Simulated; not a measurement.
**CaF2 (Fm-3m): least direct gap against volume**

The cell of CaF2 (Fm-3m) is scaled evenly and the response computed anew at each volume, on one mesh. The atoms keep their fractional positions.

It takes space group Fm-3m (No. 225, cubic). The conventional cell has a = 5.462 Å, b = 5.462 Å, c = 5.462 Å, α = 90.00°, β = 90.00°, γ = 90.00°. Around Ca on site a lie 8 F at 2.37 Å. F on site c has 4 Ca at 2.37 Å as nearest neighbours.

Method: PBE, independent particles, k-mesh 8×8×8 with interpolation inside its cells, Gaussian parameter 0.1 eV.

Launch of the response step: `dft run input.yaml --threads 4 --pin off --max-ram 8192MiB --backend cpu --events-out ev --progress --plain --runs-dir out`. The series took 31 s in all, on 4 threads of Arm Neoverse V1 (shared host).

| V/V₀ | V (Å³, primitive cell) | least direct gap (eV) |
| --- | --- | --- |
| 0.94 | 38.29 | ? |
| 0.96 | 39.11 | 7.810 |
| 0.98 | 39.92 | 7.681 |
| 1.00 | 40.74 | 7.556 |
| 1.02 | 41.55 | 7.436 |
| 1.04 | 42.37 | 7.320 |
| 1.06 | 43.18 | 7.207 |

For small changes the quantity should be close to linear in ln V.

Working, on the rows shown:

| x = ln(V/V₀) | y = least direct gap |
| --- | --- |
| -0.040822 | 7.81 |
| -0.0202027 | 7.681 |
| 0 | 7.556 |
| 0.0198026 | 7.436 |
| 0.0392207 | 7.32 |
| 0.0582689 | 7.207 |

Means: x̄ = 0.0093779, ȳ = 7.5017. Σ(x − x̄)(y − ȳ) = -0.04181, Σ(x − x̄)² = 0.006873. Slope = -0.04181 / 0.006873 = -6.083; intercept = ȳ − slope · x̄ = 7.5587. The line misses the rows shown by at most 0.003 eV.

Problem. Fill in the last column of the withheld row.

Solution. At x = -0.061875 the line gives y = 7.9351 eV. The run gave 7.944 eV, so the extrapolation is off by 0.0089 eV, 1.2 % of the range in the table.

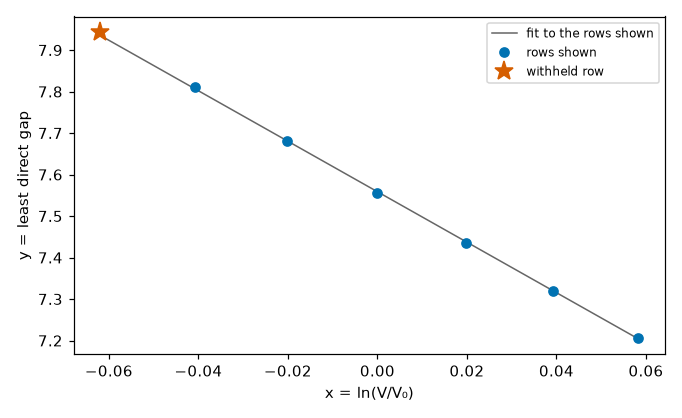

Between the rows on either side of x = 0 the slope is (7.436 − 7.681) / (0.019803 − (-0.020203)) = -6.124. That is a volume deformation potential of -6.1 eV: the least direct gap on this mesh widens by 61 meV for each per cent of compression. PBE gaps are as a rule too small.
